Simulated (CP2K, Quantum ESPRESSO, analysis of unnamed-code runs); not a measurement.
## H_i (8-fold void) in SiO2 (P3_121): how far do the levels depend on the basis and the functional? (CP2K)

We place the charge-transition levels of H_i (8-fold void) in SiO2 (P3_121) with atom-centred orbitals, then repeat the energies at other levels of method to see what holds. Model: a cell of 72 host atoms with 1 H put in.

Program: CP2K 2026.2. Level of theory: CP2K Gaussian and plane waves DFT, PBEsol, SR-DZVP basis, GTH potentials; charged supercells in a uniform background, point-charge correction with alignment at far sites; the defect is named by its starting site, which the atom put in leaves on relaxing, at some charges or all; energies and band edges count from a defect-free reference that was run again at each level. Results are calculated unless marked as measured.

### Step 1. Starting point

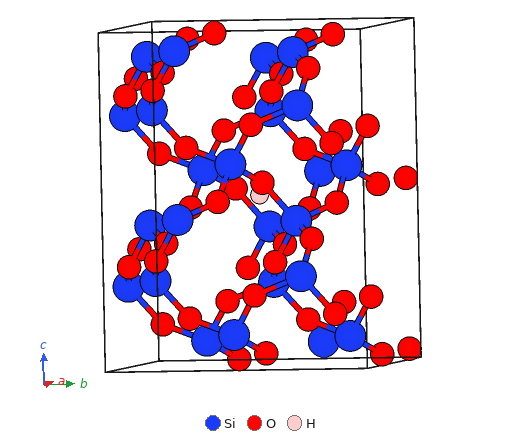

The starting structure, seen slightly off an axis (silicon blue, oxygen red, hydrogen pink). Bonds to atoms that aren't drawn are left out.

The cell holds 73 atoms: 24 Si, 48 O and 1 H. Its edges and angles: a = 9.830 Å, b = 8.513 Å, c = 10.863 Å, α = 90.0°, β = 90.0°, γ = 90.0°. It derives from SiO2 (space group P3_121). Nearest the centre at fractional (0.920, 0.177, 0.087): H73 at 0.00 Å, O13 at 2.17 Å, O48 at 2.18 Å, O72 at 2.26 Å, O46 at 2.30 Å, Si1 at 2.46 Å, O52 at 2.49 Å, O25 at 2.52 Å.

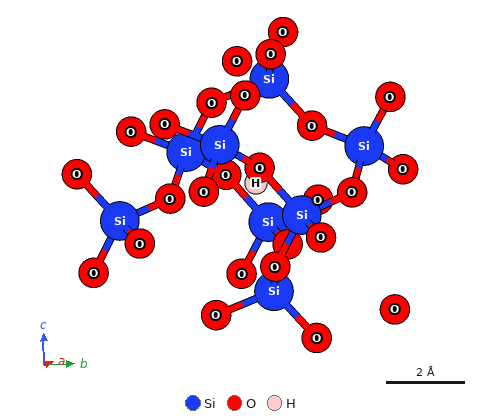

The atoms within 5 Å of the centre. Bonds to atoms that aren't drawn are left out.

The host's dielectric constants go in as inputs: (2.46, 2.46, 2.49) for the electrons alone, (4.57, 4.57, 4.79) with the ions, from a response run on this crystal (DFPT, PBEsol, Quantum ESPRESSO) at that run's own cell.

The cell's shortest repeat is 8.5 Å.

The lattice is that of the generated start and is not relaxed at this level, so the cell is under some stress. The defect cells started from host positions that belonged to a slightly different cell and were relaxed from there (far atoms can keep part of that offset, which is not corrected); the defect-free reference was therefore run again, with its atoms relaxed in this cell from the symmetric sites after random displacements of about 0.02 Å, and all energies, band edges, site potentials and the largest displacements by state count from it. The distances above are those of the first positions.

### Step 2. Band edges

Levels are counted from the valence top, which comes from the defect-free supercell, zone centre alone; the energy of the host comes from the defect-free supercell at the defects' own k-points, so that the host's part of the sampling error cancels.

The reference run again (same program, basis, grids and k-point as the defect cells; input and log not shown here) gives a total energy of -23541.482 eV, 0.899 eV below the mismatched cell, a highest filled level at 1.476 eV and a lowest empty one at 8.099 eV on its own zero.

The gap at this level is 6.62 eV. The plane-wave run of the sampling test gives 5.89 eV with the same functional, on its own k-points and positions; whether basis, potentials, k-points or positions make the difference was not traced.

Test of the sampling: at the zone centre alone the host's energy lies under 1 meV an atom above its value on a dense mesh of the primitive cell, both taken in plane waves, close enough for the relaxations.

### Step 3. Relaxing each charge state

Each state starts from the atoms near the defect displaced at random, so that no symmetry of the ideal site is imposed. An odd electron count needs spin polarisation, and the total moment is held fixed to keep the state apart from its neighbours in spin. Charge 0 is shown in full.

Input file defect.inp:

```
&GLOBAL
  PROJECT defect
  RUN_TYPE GEO_OPT
  PRINT_LEVEL LOW
&END GLOBAL
&FORCE_EVAL
  METHOD QS
  &DFT
    BASIS_SET_FILE_NAME BASIS_MOLOPT
    POTENTIAL_FILE_NAME GTH_POTENTIALS
    UKS T
    MULTIPLICITY 2
    &MGRID
      CUTOFF 500
      REL_CUTOFF 45
      NGRIDS 5
    &END MGRID
    &QS
      METHOD GPW
      EPS_DEFAULT 1.0E-10
      EXTRAPOLATION USE_PREV_P
    &END QS
    &SCF
      SCF_GUESS ATOMIC
      EPS_SCF 1.0E-5
      MAX_SCF 150
      ADDED_MOS 16 16
      CHOLESKY OFF
      EPS_EIGVAL 1.0E-7
      &DIAGONALIZATION ON
        ALGORITHM STANDARD
      &END DIAGONALIZATION
      &MIXING ON
        METHOD BROYDEN_MIXING
        ALPHA 0.2
        BETA 1.5
        NBUFFER 8
      &END MIXING
      &SMEAR ON
        METHOD FERMI_DIRAC
        ELECTRONIC_TEMPERATURE [K] 116.045
        FIXED_MAGNETIC_MOMENT 1
      &END SMEAR
    &END SCF
    &XC
      &XC_FUNCTIONAL
        &GGA_X_PBE_SOL
        &END GGA_X_PBE_SOL
        &GGA_C_PBE_SOL
        &END GGA_C_PBE_SOL
      &END XC_FUNCTIONAL
    &END XC
    &PRINT
      &KPOINTS ON
      &END KPOINTS
      &MULLIKEN ON
        &EACH
          QS_SCF 0
          GEO_OPT 0
          CELL_OPT 0
          MD 0
        &END EACH
        ADD_LAST NUMERIC
      &END MULLIKEN
      &MO ON
        ENERGIES T
        OCCUPATION_NUMBERS T
        &EACH
          QS_SCF 0
          GEO_OPT 0
          CELL_OPT 0
          MD 0
        &END EACH
        ADD_LAST NUMERIC
      &END MO
      &E_DENSITY_CUBE ON
        STRIDE 2 2 2
        &EACH
          QS_SCF 0
          GEO_OPT 0
          CELL_OPT 0
          MD 0
        &END EACH
        ADD_LAST NUMERIC
      &END E_DENSITY_CUBE
      &V_HARTREE_CUBE ON
        STRIDE 2 2 2
        &EACH
          QS_SCF 0
          GEO_OPT 0
          CELL_OPT 0
          MD 0
        &END EACH
        ADD_LAST NUMERIC
      &END V_HARTREE_CUBE
    &END PRINT
  &END DFT
  &SUBSYS
    &CELL
      A 9.8299324000 0.0000000000 0.0000000000
      B 0.0000000000 8.5129712000 0.0000000000
      C 0.0000000000 0.0000000000 10.8626022000
      PERIODIC XYZ
    &END CELL
    &COORD
      Si  1.3673196375 2.2731214958 0.0603608597
      Si  3.7868249861 6.5286063028 0.0253115667
      Si  1.3455539861 6.2035273028 3.6282905667
      Si  3.7876049861 1.9807833028 3.6304805667
      Si  2.2828396937 0.0786556853 1.8042434664
      Si  4.7282849861 4.2581953028 1.8286345667
      O   0.4244290930 1.7086420701 4.2334754830
      O   2.8513039861 5.9707153028 4.2065345667
      O   0.8040716731 3.7320336007 0.5581499222
      O   3.2172789861 7.9431663028 0.6019725667
      O   1.2787439315 7.2953407951 2.4225281369
      O   3.7793329861 3.0691723028 2.4094835667
      O   1.3416015835 1.2320031069 1.2092059244
      O   3.7840059861 5.4582083028 1.2594855667
      O   0.7758656253 4.7999730598 3.0192328356
      O   3.2250419861 0.5612353028 3.0557425667
      O   0.4064669861 6.7440453028 4.8507695667
      O   2.8504259861 2.5272653028 4.8541085667
      Si  1.3404449861 2.3084653028 5.4260995667
      Si  3.7833909861 6.5326663028 5.4260065667
      Si  1.3466039861 6.2029633028 9.0273495667
      Si  3.7911869861 1.9801373028 9.0277645667
      Si  2.2786759861 0.0394003028 7.2301075667
      Si  4.7295979861 4.2591763028 7.2264835667
      O   0.4080386031 1.7172717462 9.5697626818
      O   2.8522539861 5.9703443028 9.6061505667
      O   0.7639229861 3.7213033028 5.9971525667
      O   3.2139159861 7.9460303028 6.0024115667
      O   1.3265539861 7.2964283028 7.8104935667
      O   3.7803119861 3.0698593028 7.8077395667
      O   1.3323029861 1.2386633028 6.6611735667
      O   3.7849299861 5.4603303028 6.6586985667
      O   0.8106929861 4.7769223028 8.4440255667
      O   3.2262829861 0.5610243028 8.4546955667
      O   0.4537976839 6.7417829101 10.2301238070
      O   2.8629463618 2.4780216585 10.2361158566
      Si  6.2677777093 2.3418730952 0.0203103746
      Si  8.6855229192 6.4803095123 0.0037903609
      Si  6.2243429861 6.2054893028 3.6269365667
      Si  8.6572294486 1.9808640739 3.5764899818
      Si  7.2218441174 0.0141679565 1.8101523664
      Si  9.5681210022 4.2536668352 1.8553112751
      O   5.2973259861 1.7475383028 4.2058985667
      O   7.7269679861 5.9675403028 4.2089555667
      O   5.6921386518 3.7486720698 0.6385264180
      O   8.1480141154 7.9773962500 0.6254734151
      O   6.1914773599 7.3135499289 2.4357655809
      O   8.6596304719 3.1100087826 2.4354730475
      O   6.2657012176 1.2287853226 1.2187687639
      O   8.6736219926 5.3994938731 1.2259646702
      O   5.6716929861 4.7824123028 3.0550095667
      O   8.0891486327 0.5278562655 3.0323741412
      O   5.2928979861 6.7553653028 4.8524015667
      O   7.7399194932 2.5374517507 4.9039132169
      Si  6.2320229861 2.3066043028 5.4262745667
      Si  8.6584889861 6.5234203028 5.4293645667
      Si  6.2304659861 6.2020063028 9.0272355667
      Si  8.6764080353 1.9970061047 8.9799481793
      Si  7.1789829861 0.0356643028 7.2291405667
      Si  9.5954779861 4.2599863028 7.2316885667
      O   5.3116941922 1.7857645614 9.6350662978
      O   7.7368869861 5.9662833028 9.6020815667
      O   5.6684789861 3.7232463028 6.0013035667
      O   8.1191469861 7.9472923028 6.0042135667
      O   6.2271369861 7.2926533028 7.8087385667
      O   8.6514626569 3.0357951362 7.8325287678
      O   6.2356589861 1.2365693028 6.6606595667
      O   8.6397419861 5.4533993028 6.6639135667
      O   5.6725919861 4.7812443028 8.4544985667
      O   8.1296391741 0.5455397742 8.5026487323
      O   5.2984859861 6.7496083028 10.2543665667
      O   7.7698618741 2.5185389798 10.2962198228
      H   9.0328755434 1.5544189690 0.9643257286
    &END COORD
    &KIND Si
      BASIS_SET DZVP-MOLOPT-SR-GTH-q4
      POTENTIAL GTH-PBE-q4
    &END KIND
    &KIND O
      BASIS_SET DZVP-MOLOPT-SR-GTH-q6
      POTENTIAL GTH-PBE-q6
    &END KIND
    &KIND H
      BASIS_SET DZVP-MOLOPT-SR-GTH-q1
      POTENTIAL GTH-PBE-q1
    &END KIND
    &PRINT
      &ATOMIC_COORDINATES ON
      &END ATOMIC_COORDINATES
      &CELL ON
      &END CELL
    &END PRINT
  &END SUBSYS
  &PRINT
    &FORCES ON
    &END FORCES
  &END PRINT
&END FORCE_EVAL
&MOTION
  &GEO_OPT
    OPTIMIZER BFGS
    MAX_ITER 80
    MAX_FORCE [eV*angstrom^-1] 0.04
    RMS_FORCE [eV*angstrom^-1] 0.04
    MAX_DR 5.0E-2
    RMS_DR 3.0E-2
  &END GEO_OPT
  &PRINT
    &TRAJECTORY ON
    &END TRAJECTORY
    &CELL ON
    &END CELL
    &FORCES ON
    &END FORCES
    &RESTART OFF
    &END RESTART
    &RESTART_HISTORY OFF
    &END RESTART_HISTORY
  &END PRINT
&END MOTION
```

Run with:

```console
$ OMP_NUM_THREADS=1 cp2k.psmp -i defect.inp -o defect.out
```

Numbers of over 12 decimals in the logs are rounded to 6 here.

The program printed:

```text
CP2K| version string:                                       CP2K version 2026.2
 CP2K| Input file name                                                defect.inp

[...]
GLOBAL| Basis set file name                                        BASIS_MOLOPT
 GLOBAL| Potential file name                                      GTH_POTENTIALS
[...]
GLOBAL| Project name                                                     defect
 GLOBAL| Run type                                                        GEO_OPT
[...]
GLOBAL| Total number of message passing processes                             1
 GLOBAL| Number of threads for this process                                    1
[...]
CELL| Volume [angstrom^3]:                                           909.003532
 CELL| Vector a [angstrom]:       9.830     0.000     0.000   |a| =     9.829932
 CELL| Vector b [angstrom]:       0.000     8.513     0.000   |b| =     8.512971
 CELL| Vector c [angstrom]:       0.000     0.000    10.863   |c| =    10.862602
 CELL| Angle (b,c), alpha [degree]:                                    90.000000
 CELL| Angle (a,c), beta  [degree]:                                    90.000000
 CELL| Angle (a,b), gamma [degree]:                                    90.000000
 CELL| Numerically orthorhombic:                                             YES
 CELL| Periodicity                                                           XYZ

[...]
TOTAL NUMBERS AND MAXIMUM NUMBERS

  Total number of            - Atomic kinds:                                   3
                             - Atoms:                                         73
                             - Shell sets:                                    73
                             - Shells:                                       363
                             - Primitive Cartesian functions:                341
                             - Cartesian basis functions:                   1013
                             - Spherical basis functions:                    941

  Maximum angular momentum of- Orbital basis functions:                        2
                             - Local part of the GTH pseudopotential:          2
                             - Non-local part of the GTH pseudopotential:      2

 MODULE QUICKSTEP: ATOMIC COORDINATES IN ANGSTROM

   Atom Kind Element         X             Y             Z       Z(eff)     Mass
[... as in the input ...]

 SCF PARAMETERS         Density guess:                                    ATOMIC
                        --------------------------------------------------------
                        max_scf:                                             150
                        max_scf_history:                                       0
                        max_diis:                                              4
                        --------------------------------------------------------
                        eps_scf:                                        1.00E-05
                        eps_scf_history:                                0.00E+00
                        eps_diis:                                       1.00E-01
                        eps_eigval:                                     1.00E-07
                        --------------------------------------------------------
                        level_shift [a.u.]:                             0.000000
                        added MOs                                        16   16
                        --------------------------------------------------------
                        Mixing method:                            BROYDEN_MIXING
                                                charge density mixing in g-space
                        --------------------------------------------------------
                        Smear method:                                FERMI_DIRAC
                        Electronic temperature [K]:                        116.0
[...]
Spin 2

 Number of electrons:                                                        192
 Number of occupied orbitals:                                                192
 Number of molecular orbitals:                                               208

 Number of orbital functions:                                                941
 Number of independent orbital functions:                                    941

 SCF WAVEFUNCTION OPTIMIZATION

  Step     Update method    Convergence         Total energy    Change
  ------------------------------------------------------------------------------
     1 Broy./Diag. 0.20E+00     0.00002462      -865.6004442052 -8.66E+02
     2 Broy./Diag. 0.20E+00     0.00000403      -865.6000732975  3.71E-04

  *** SCF run converged in     2 steps ***

  Electronic density on regular grids:       -384.9999999986        0.0000000014
  Core density on regular grids:              384.9999999759       -0.0000000241
  Total charge density on r-space grids:       -0.0000000227
  Total charge density g-space grids:          -0.0000000227

  Overlap energy of the core charge distribution:               6.40145e-07
  Self energy of the core charge distribution:              -2240.860232
  Core Hamiltonian energy:                                    630.826338
  Hartree energy:                                             943.664341
  Exchange-correlation energy:                               -199.230522
  Electronic entropic energy:                                  -0.000000
  Fermi energy:                                                 0.264218

  Total energy:                                              -865.600073
  Total energy (extrapolated to T->0):                       -865.600073

 MO| ALPHA EIGENVALUES AND OCCUPATION NUMBERS
 MO|
 MO|  Index      Eigenvalue [a.u.]        Eigenvalue [eV]             Occupation
 [... lower levels ...]
 MO|    184               0.044347               1.206732               1.000000
 MO|    185               0.045032               1.225394               1.000000
 MO|    186               0.045196               1.229846               1.000000
 MO|    187               0.045906               1.249165               1.000000
 MO|    188               0.049515               1.347362               1.000000
 MO|    189               0.053203               1.447721               1.000000
[...]
MO| Sum:                                                             193.000000
 MO| E(Fermi):            0.289638 a.u.          7.881452 eV
 MO| Band gap:            0.166279 a.u.          4.524683 eV

 MO| BETA EIGENVALUES AND OCCUPATION NUMBERS
 MO|
 MO|  Index      Eigenvalue [a.u.]        Eigenvalue [eV]             Occupation
 [... lower levels ...]
[...]
MO|    206               0.385452              10.488684               0.000000
 MO|    207               0.386309              10.512015               0.000000
 MO|    208               0.386443              10.515656               0.000000
 MO| Sum:                                                             192.000000
 MO| E(Fermi):            0.238798 a.u.          6.498029 eV
 MO| Band gap:            0.195418 a.u.          5.317589 eV

  Integrated spin density:                                          1.0000000000
  Integrated absolute spin density:                                 1.0370955185

 The sum of alpha and beta density is written in Cube    file format to the file:

 defect-ELECTRON_DENSITY-1_13.cube

 The spin density is written in Cube    file format to the file:

 defect-SPIN_DENSITY-1_13.cube

 !-----------------------------------------------------------------------------!
                     Mulliken Population Analysis

 #  Atom  Element  Kind  Atomic population (alpha,beta) Net charge  Spin moment
       1     Si       1         1.649118     1.578081     0.772802     0.071037
       2     Si       1         1.557666     1.557168     0.885166     0.000497
       3     Si       1         1.559686     1.559448     0.880867     0.000238
       4     Si       1         1.557369     1.557245     0.885385     0.000124
       5     Si       1         1.565986     1.557143     0.876871     0.008843
       6     Si       1         1.558144     1.557942     0.883914     0.000202
[...]
71     O        2         3.220548     3.220480    -0.441028     0.000069
      72     O        2         3.225228     3.209235    -0.434464     0.015993
      73     H        3         0.753910     0.050264     0.195825     0.703646
 # Total charge and spin      193.000000   192.000000    -0.000000     1.000000

 !-----------------------------------------------------------------------------!

 ENERGY| Total FORCE_EVAL ( QS ) energy [hartree]           -865.600073
```

Elapsed: 39 min, on 1 thread of Arm Neoverse V2, shared host; peak memory 2.8 GiB.

The trajectory file begins after the first move, so step 0 below is not the start; the moves count from the displaced start. The last entry is the final structure solved once more.

Relaxation path:

| step | energy less that of the first step (eV) |
| --- | --- |
| 0 | 0.0000 |
| 1 | -0.6837 |
| 2 | -0.7359 |
| 3 | -0.7589 |
| 4 | -0.7688 |
| 5 | -0.7757 |
| 6 | -0.7810 |
| 7 | -0.7857 |
| 8 | -0.7909 |
| 9 | -0.7933 |
| 10 | -0.7954 |
| 11 | -0.7963 |
| 12 | -0.7972 |
| 13 | -0.7871 |

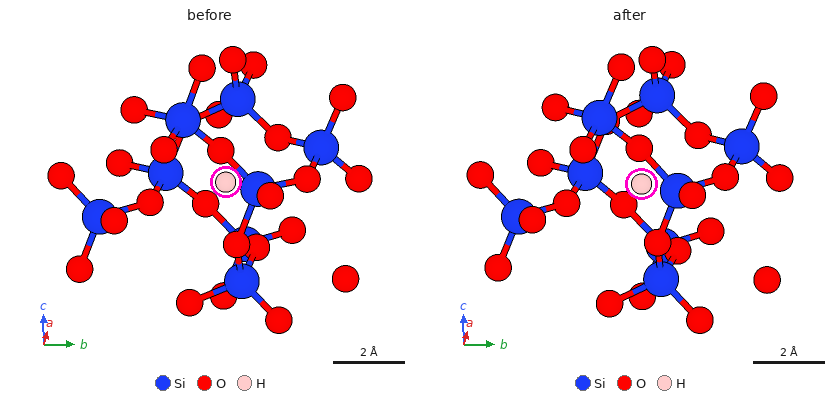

Before and after: the atoms that start within 5 Å of the centre. H73, which moves most, is ringed if it is among them. Bonds to atoms that aren't drawn are left out.

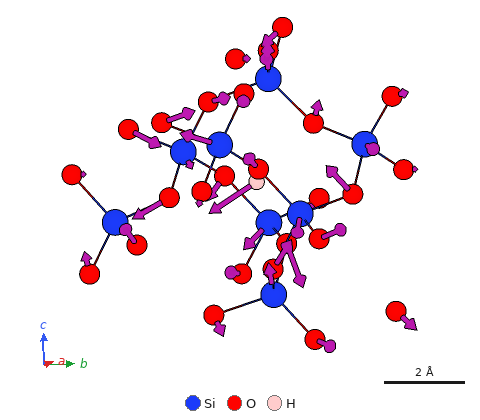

Displacements in the relaxation near the centre, exaggerated, the mean shift taken out; the longest in the cell stands for 0.13 Å. Bonds to atoms that aren't drawn are left out.

The atoms that moved most (Å, the mean shift of all atoms taken out):

| atom | dx | dy | dz | length |
| --- | --- | --- | --- | --- |
| H73 | -0.031 | -0.102 | -0.067 | 0.126 |
| O72 | -0.065 | 0.045 | -0.092 | 0.121 |
| O36 | -0.082 | 0.072 | 0.026 | 0.112 |
| O35 | -0.089 | -0.014 | 0.045 | 0.101 |
| O9 | -0.065 | -0.043 | 0.062 | 0.099 |
| Si5 | 0.038 | -0.085 | 0.023 | 0.096 |
| O47 | 0.065 | 0.055 | -0.038 | 0.094 |
| O11 | 0.068 | 0.057 | 0.021 | 0.091 |

Neighbours of H73 at the end:

| atom | distance (Å) |
| --- | --- |
| O46 | 2.258 |
| O13 | 2.261 |
| O72 | 2.310 |
| O48 | 2.318 |
| Si1 | 2.436 |
| Si41 | 2.443 |
| O25 | 2.461 |
| O52 | 2.473 |

Energies on the run's own zero. States near gap, by row:

| spin | k | band | energy (eV) | filled by count |
| --- | --- | --- | --- | --- |
| up | 0 | 189 | 1.448 | 1 |
| up | 0 | 190 | 1.458 | 1 |
| up | 0 | 191 | 1.487 | 1 |
| up | 0 | 192 | 1.492 | 1 |
| up | 0 | 193 | 3.676 | 1 |
| up | 0 | 194 | 8.2 | 0 |
| up | 0 | 195 | 9.339 | 0 |
| up | 0 | 196 | 9.416 | 0 |
| up | 0 | 197 | 9.438 | 0 |
| down | 0 | 188 | 1.357 | 1 |
| down | 0 | 189 | 1.454 | 1 |
| down | 0 | 190 | 1.475 | 1 |
| down | 0 | 191 | 1.496 | 1 |
| down | 0 | 192 | 1.499 | 1 |
| down | 0 | 193 | 6.817 | 0 |
| down | 0 | 194 | 8.26 | 0 |
| down | 0 | 195 | 9.346 | 0 |
| down | 0 | 196 | 9.431 | 0 |

(Part 1 of 2 ends here.)

[Logs are printed without paths, hosts, clocks, repeated set-up lines and the standing remarks that a program may print on its own settings, such as how far it seeks lower states.]

[Hosts, paths, dates, database ids (printed as entryN), source tags and the programs' standing remarks are cut or masked in the printed files.]

[For some hosts the program warned that the k-mesh of the response run may be too coarse for force constants and the static dielectric constant; such warnings are not shown here.]

[Charge tables in the logs are Mulliken or Hirshfeld populations, whose sizes and signs can differ; where basis functions stand at a vacancy, SIESTA counts their charge against the missing atom's valence.]

[In relaxation paths of CP2K, step 0 can be the structure after the first move, since the trajectory file begins there, and the last row can be the final structure solved once more.]

[This study's Quantum ESPRESSO runs used version 7.5.]
